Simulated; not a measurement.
Single-point calculation of Ca (part 1 of 2)

Ca (Im-3m, 1 atom in the cell), computed with DFT, PBE0, plane waves, PAW, no spin polarisation.

The structure derives from an entry of the Crystallography Open Database. The geometry comes from this level: r2SCAN. Figures and captions count atoms from 1; the log counts them from 0 in places.

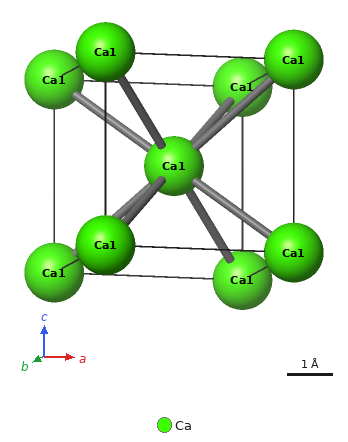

The input geometry (ball-and-stick view of the cell 2 times as large as that of the calculation, set on its symmetry axes, seen at an oblique angle; atoms are numbered from 1 in the order of the input). Near neighbours in the crystal (not all of them lie inside the picture): Ca has 8 Ca at 3.83 Å.

Results in brief

```tsv
quantity	value
outcome	converged
space group (tolerance 0.01 Å)	Im-3m (229)
electrons treated	10
free energy	−1817.8139 eV
Fermi energy	5.034 eV
band gap	none (metallic)
pressure	0.46 GPa
largest force (length of the vector)	under 0.001 eV/Å
hardware	1 thread of Intel Xeon (Sapphire Rapids), 176 GiB of memory available, shared host
wall time	32 s
peak memory	0.74 GiB
```

Notes

The program warns: the exchange loop's threshold is looser than advised for the stress; the SCF threshold is looser than advised for the printed stress.

Input
```yaml
crystal:
  lattice:
    - [-2.2131263118, 2.2131263118, 2.2131263118]
    - [2.2131263118, -2.2131263118, 2.2131263118]
    - [2.2131263118, 2.2131263118, -2.2131263118]
  atoms:
    - { symbol: Ca, position: [0.0, 0.0, 0.0] }
kpoints:
  mp_grid: { grid: [6, 6, 6] }
hamiltonian:
  xc: pbe0
scf:
  occupations: { method: fermi_dirac, width: 0.02 }
  n_extra_bands: 4
output:
  forces: true
  stress: true
  eigenvalues: true
  write_density: true
  write_potential: true
  elf: true
  volumetric_format: npy
```

Run as:
```bash
dft run input.yaml --threads 1 --pin off --max-ram 2304MiB --backend cpu --events-out ev --progress --plain --runs-dir out
```

Log
```
Warning: output.stress: scf.convergence.dr2_threshold = 1e-7 eV (the SCF's general default) is looser than the 1e-10 eV advised for a printed stress (1e-10 eV for each atom of the cell: 1). What an SCF threshold leaves in a stress goes as its square root, and in the free energy as the threshold itself, and one threshold admits the most on a small cell: of the crystals measured, under no hybrid functional and no lock of the moments, on runs that ended without the residual-converged pass, on stresses that held no estimate of that error, the worst erred by over 100 MPa in a component at 1e-7 eV an atom and by under 5 at 1e-10. Set scf.convergence.dr2_threshold to 1e-10 eV or tighter. The threshold is an SCF's pass mark: one that does not reach it within its budget of iterations ends unconverged, or closes short of it on a stop that the run arms, and scf.convergence.dr2_threshold's page says what that costs each kind of run
Warning: output.stress: scf.exx.energy_threshold = 1e-6 eV is looser than the 1e-8 eV advised for a stress under a hybrid functional (1e-8 eV for each atom of the cell: 1). Every SCF of the exchange loop can meet its threshold on dr2 while the loop round them stops early: no threshold on dr2 bounds what that leaves in the stress. Set scf.exx.energy_threshold to 1e-8 eV or tighter. The threshold is the loop's pass mark: a loop that does not reach it within its budget of cycles ends unconverged, and scf.exx.energy_threshold's page has the law
scf.n_extra_bands = 4 over 5 filled bands (N_el = 10.0): the run solves 9 bands
Engine: dft, x86_64-unknown-linux-gnu
Pseudopotentials: kind: paw
Pseudopotential: Ca, paw, valence charge 10, recommended cutoff 420 eV (normal), Ca.paw
Functional definition: PBE0
  parameter a = 0.25
  parameter kappa = 0.804
  parameter beta = 0.06672455060314922
  exchange = (1 - a)*pbe_x(kappa = kappa, mu = beta*pi^2/3) + a*exact_x
  correlation = pbe_c(beta = beta)
Crystal: 1 atoms, lattice volume = 43.359 Å³
Basis set: ecut = 420 eV, 887 PW (Γ), exchange–correlation on 54×54×54 points (8 copies of the dense FFT grid, shifted against one another)
Bands: 9, of which v1, the nominal top of the filled ones, is band 5 counted from 1 (4 counted from 0)
Symmetry: 48 space group operations
Space group: Im-3m (ITA 229), of the structure as read, at distance tolerance 3.5e-5 Å
k-points: 16 of 216
Non-local potential: Ca, projectors of the file, l = 0: 3, l = 1: 2, l = 2: 2
PAW form: soft (Blöchl's): semilocal exchange-correlation on the pseudo side does not see the compensation charge
PAW frozen core: Ca, regenerated for the run's functional, and the local potential with it (the file was generated under x = pbe(κ = 0.804, μ = 0.2195149727645171), c = pbe(β = 0.06672455060314922))
PAW one-centre angular grid: Ca, 110 points (default); XC on 64 Gauss nodes
Initial density: superposition of atomic densities (neutral atoms: chi_scale 0, normalization atom), corrected by the library's trained network
Initial wavefunctions: pseudopotential atomic-orbital guess
Functional: x = pbe(κ = 0.804, μ = 0.2195149727645171), c = pbe(β = 0.06672455060314922), warm-up for x = 0.75 pbe(κ = 0.804, μ = 0.2195149727645171) + 0.25 exact, c = pbe(β = 0.06672455060314922)
SCF iter   1: F=—  HF=-1816.838294 eV  |F-HF|=—  |Δ(HF+E_count)|=         —  Δρ=1.30e-3  dr2=1.19e-3  ethr=1.77e-3  ⟨swp⟩=10.9  Hψ=904  notcnv=0
preconditioner: auto → none  [insulator: Δε(μ)=0.069 eV  Ē_g=3.523 eV  σ=0.020 eV  W_gap=0.61  n_scr=12 (ndim 8)  ℏωp=8.0 eV  f_vac=0.000  D(μ)=1.87/eV (n_scr^D=12)]
iter 2 solved again at ethr=8.59e-7 eV; its pass at ethr=1.19e-5 eV (dr2=8.59e-5 eV) is discarded
SCF iter   2: F=—  HF=-1816.838146 eV  |F-HF|=—  |Δ(HF+E_count)|=   1.49e-4  Δρ=4.39e-4  dr2=8.16e-5  ethr=8.59e-7  ⟨swp⟩=2.4  Hψ=719  notcnv=0
SCF iter   3: F=—  HF=-1816.838179 eV  |F-HF|=—  |Δ(HF+E_count)|=   3.34e-5  Δρ=1.58e-4  dr2=6.49e-6  ethr=8.16e-7  ⟨swp⟩=2.9  Hψ=253  notcnv=0
SCF iter   4: F=—  HF=-1816.838186 eV  |F-HF|=—  |Δ(HF+E_count)|=   7.13e-6  Δρ=8.60e-6  dr2=3.37e-8  ethr=6.49e-8  ⟨swp⟩=3.7  Hψ=267  notcnv=0
SCF iter   5: F=—  HF=-1816.838187 eV  |F-HF|=—  |Δ(HF+E_count)|=   4.08e-8  Δρ=3.73e-6  dr2=2.56e-9  ethr=3.37e-10  ⟨swp⟩=4.9  Hψ=394  notcnv=0
SCF iter   6: F=-1816.838187 eV  HF=-1816.838187 eV  |F-HF|=1.36e-10  |Δ(HF+E_count)|=  1.18e-10  Δρ=1.24e-6  dr2=2.79e-10  ethr=2.56e-11  ⟨swp⟩=3.2  Hψ=299  notcnv=0
SCF 1 converged in 6 iterations: F = -1816.838187 eV  dr2 = 2.79e-10
  greatest PAW one-centre occupation: 0.996 electrons in one spin orbital (limit 2), on the Ca atom at site 0 (counted from 0), in its partial waves of l = 0
Initial density: handed on by an earlier stage of this run
Initial wavefunctions: those handed on with the density
Functional: x = 0.75 pbe(κ = 0.804, μ = 0.2195149727645171) + 0.25 exact, c = pbe(β = 0.06672455060314922)
Frozen-core exchange: fock
iter 1 solved again at ethr=1.80e-5 eV; its pass at ethr=1.00e-1 eV (dr2=1.80e-3 eV) is discarded
SCF iter   1: F=—  HF=-1817.804181 eV  |F-HF|=—  |Δ(HF+E_count)|=         —  Δρ=2.40e-3  dr2=6.08e-3  ethr=1.80e-5  ⟨swp⟩=5.6  Hψ=807  notcnv=0
eigensolver tolerance schedule calibrated: the retry pair's looser diagonalisation under-reported the residual by θ = 0.60 (0.16/decade); ethr = c·dr2/N_el runs at the constant in force after the calibration composes with the one it found (an armed cap, an earlier calibration), c = 3.8e-2
preconditioner: auto → none  [insulator: Δε(μ)=0.322 eV  Ē_g=5.218 eV  σ=0.020 eV  W_gap=0.77  n_scr=12 (ndim 8)  ℏωp=8.0 eV  f_vac=0.000  D(μ)=1.10/eV (n_scr^D=12)]
SCF iter   2: F=—  HF=-1817.801776 eV  |F-HF|=—  |Δ(HF+E_count)|=   2.41e-3  Δρ=9.53e-4  dr2=1.89e-3  ethr=1.75e-5  ⟨swp⟩=3.8  Hψ=451  notcnv=0
SCF iter   3: F=—  HF=-1817.801589 eV  |F-HF|=—  |Δ(HF+E_count)|=   1.88e-4  Δρ=2.61e-4  dr2=1.38e-3  ethr=1.88e-6  ⟨swp⟩=3.4  Hψ=410  notcnv=0
SCF iter   4: F=-1817.801587 eV  HF=-1817.801587 eV  |F-HF|=4.25e-8  |Δ(HF+E_count)|=   1.51e-6  Δρ=1.60e-5  dr2=3.29e-8  ethr=7.48e-8  ⟨swp⟩=3.2  Hψ=256  notcnv=0
SCF 2 converged in 4 iterations: F = -1817.801587 eV  dr2 = 3.29e-8
hybrid outer 1: dexx = +6.877e-3 eV, tail = 2.87e-3 eV
Frozen-core exchange: fock
SCF iter   1: F=—  HF=-1817.810639 eV  |F-HF|=—  |Δ(HF+E_count)|=         —  Δρ=4.86e-4  dr2=3.47e-3  ethr=1.44e-4  ⟨swp⟩=3.8  Hψ=373  notcnv=0
preconditioner: auto → none  [insulator: Δε(μ)=0.364 eV  Ē_g=5.187 eV  σ=0.020 eV  W_gap=0.81  n_scr=12 (ndim 8)  ℏωp=8.0 eV  f_vac=0.000  D(μ)=1.16/eV (n_scr^D=12)]
SCF iter   2: F=—  HF=-1817.810591 eV  |F-HF|=—  |Δ(HF+E_count)|=   4.82e-5  Δρ=1.55e-4  dr2=3.21e-3  ethr=1.72e-6  ⟨swp⟩=3.4  Hψ=370  notcnv=0
SCF iter   3: F=—  HF=-1817.810591 eV  |F-HF|=—  |Δ(HF+E_count)|=   5.96e-7  Δρ=2.03e-5  dr2=9.77e-8  ethr=5.12e-8  ⟨swp⟩=2.8  Hψ=239  notcnv=0
SCF iter   4: F=-1817.810591 eV  HF=-1817.810591 eV  |F-HF|=2.92e-9  |Δ(HF+E_count)|=   2.57e-8  Δρ=2.94e-6  dr2=4.98e-9  ethr=9.77e-10  ⟨swp⟩=3.2  Hψ=363  notcnv=0  defer=2
SCF 3 converged in 4 iterations: F = -1817.810591 eV  dr2 = 4.98e-9
  Residual-converged pass: ⟨swp⟩=3.2  Hψ=288  notcnv=0  max |occ|·‖R‖ = 2.1e-6 eV (tolerance 2.4e-6 eV)  dr2=5.07e-9  dr2_onsite=1.12e-10  max |Δocc| = 4.7e-11
  greatest PAW one-centre occupation: 0.997 electrons in one spin orbital (limit 2), on the Ca atom at site 0 (counted from 0), in its partial waves of l = 0
hybrid outer 2: dexx = +2.013e-3 eV, tail = 6.53e-3 eV, Δε = 7.15e-2 eV (about 1.23e-1 eV left of the loop's levels)
Frozen-core exchange: fock
SCF iter   1: F=—  HF=-1817.813619 eV  |F-HF|=—  |Δ(HF+E_count)|=         —  Δρ=1.28e-4  dr2=1.82e-5  ethr=3.27e-4  ⟨swp⟩=2.2  Hψ=291  notcnv=0
preconditioner: auto → none  [insulator: Δε(μ)=0.296 eV  Ē_g=5.183 eV  σ=0.020 eV  W_gap=0.75  n_scr=12 (ndim 8)  ℏωp=8.0 eV  f_vac=0.000  D(μ)=1.04/eV (n_scr^D=12)]
SCF iter   2: F=-1817.813646 eV  HF=-1817.813647 eV  |F-HF|=5.08e-7  |Δ(HF+E_count)|=   2.79e-5  Δρ=2.98e-5  dr2=1.17e-5  ethr=8.45e-8  ⟨swp⟩=4.0  Hψ=315  notcnv=0
SCF 4 stopped early in 2 iterations: F = -1817.813646 eV  dr2 = 1.17e-5
hybrid outer 3: dexx = +2.171e-4 eV, tail = 6.65e-4 eV, Δε = 8.36e-2 eV (about 1.56e-2 eV left of the loop's levels)
Frozen-core exchange: fock
SCF iter   1: F=—  HF=-1817.813846 eV  |F-HF|=—  |Δ(HF+E_count)|=         —  Δρ=2.26e-5  dr2=2.64e-6  ethr=1.17e-6  ⟨swp⟩=3.6  Hψ=355  notcnv=0
preconditioner: auto → none  [insulator: Δε(μ)=0.274 eV  Ē_g=5.182 eV  σ=0.020 eV  W_gap=0.75  n_scr=12 (ndim 8)  ℏωp=8.0 eV  f_vac=0.000  D(μ)=1.04/eV (n_scr^D=12)]
SCF iter   2: F=—  HF=-1817.813846 eV  |F-HF|=—  |Δ(HF+E_count)|=   4.62e-8  Δρ=7.91e-6  dr2=2.43e-6  ethr=2.47e-9  ⟨swp⟩=2.9  Hψ=266  notcnv=0
SCF iter   3: F=—  HF=-1817.813846 eV  |F-HF|=—  |Δ(HF+E_count)|=   1.95e-8  Δρ=1.87e-6  dr2=2.38e-6  ethr=3.98e-10  ⟨swp⟩=3.1  Hψ=274  notcnv=0  defer=1
SCF iter   4: F=—  HF=-1817.813876 eV  |F-HF|=—  |Δ(HF+E_count)|=   3.04e-5  Δρ=1.17e-5  dr2=1.74e-7  ethr=2.14e-11  ⟨swp⟩=5.2  Hψ=551  notcnv=0
SCF iter   5: F=—  HF=-1817.813876 eV  |F-HF|=—  |Δ(HF+E_count)|=   4.74e-8  Δρ=3.52e-6  dr2=7.89e-8  ethr=2.14e-11  ⟨swp⟩=4.4  Hψ=482  notcnv=0
SCF iter   6: F=—  HF=-1817.813876 eV  |F-HF|=—  |Δ(HF+E_count)|=   5.34e-9  Δρ=1.02e-6  dr2=7.03e-8  ethr=2.14e-11  ⟨swp⟩=3.3  Hψ=295  notcnv=0
SCF iter   7: F=-1817.813877 eV  HF=-1817.813877 eV  |F-HF|=2.30e-9  |Δ(HF+E_count)|=   4.83e-7  Δρ=2.35e-6  dr2=7.13e-9  ethr=8.75e-12  ⟨swp⟩=4.8  Hψ=410  notcnv=0
SCF 5 converged in 7 iterations: F = -1817.813877 eV  dr2 = 7.13e-9
  Residual-converged pass: ⟨swp⟩=2.0  Hψ=205  notcnv=0  max |occ|·‖R‖ = 2.2e-6 eV (tolerance 2.4e-6 eV)  dr2=7.13e-9  dr2_onsite=8.51e-11  max |Δocc| = 1.0e-15
hybrid outer 4: dexx = +4.162e-6 eV, tail = 1.79e-7 eV, Δε = 2.85e-2 eV (about 3.67e-3 eV left of the loop's levels)
Frozen-core exchange: fock
SCF iter   1: F=—  HF=-1817.813877 eV  |F-HF|=—  |Δ(HF+E_count)|=         —  Δρ=2.87e-6  dr2=6.37e-9  ethr=1.33e-9  ⟨swp⟩=5.1  Hψ=383  notcnv=0
preconditioner: auto → none  [insulator: Δε(μ)=0.273 eV  Ē_g=5.182 eV  σ=0.020 eV  W_gap=0.75  n_scr=12 (ndim 8)  ℏωp=8.0 eV  f_vac=0.000  D(μ)=1.04/eV (n_scr^D=12)]
SCF iter   2: F=-1817.813877 eV  HF=-1817.813877 eV  |F-HF|=2.05e-12  |Δ(HF+E_count)|=   3.37e-9  Δρ=1.33e-7  dr2=1.31e-10  ethr=6.21e-11  ⟨swp⟩=3.2  Hψ=250  notcnv=0
SCF 6 converged in 2 iterations: F = -1817.813877 eV  dr2 = 1.31e-10
  Residual-converged pass: ⟨swp⟩=2.6  Hψ=237  notcnv=0  max |occ|·‖R‖ = 2.4e-6 eV (tolerance 2.4e-6 eV)  dr2=1.31e-10  dr2_onsite=7.84e-13  max |Δocc| = 4.0e-15
hybrid outer 5: dexx = +1.089e-9 eV, tail = 2.66e-10 eV, Δε = 1.87e-4 eV (about 5.02e-5 eV left of the loop's levels), ΔF = 1.09e-29 eV/Å (tail 2.91e-30)
Frozen-core exchange: fock
iter 1 solved again at ethr=1.79e-6 eV; its pass at ethr=1.00e-1 eV (dr2=1.79e-4 eV) is discarded
```
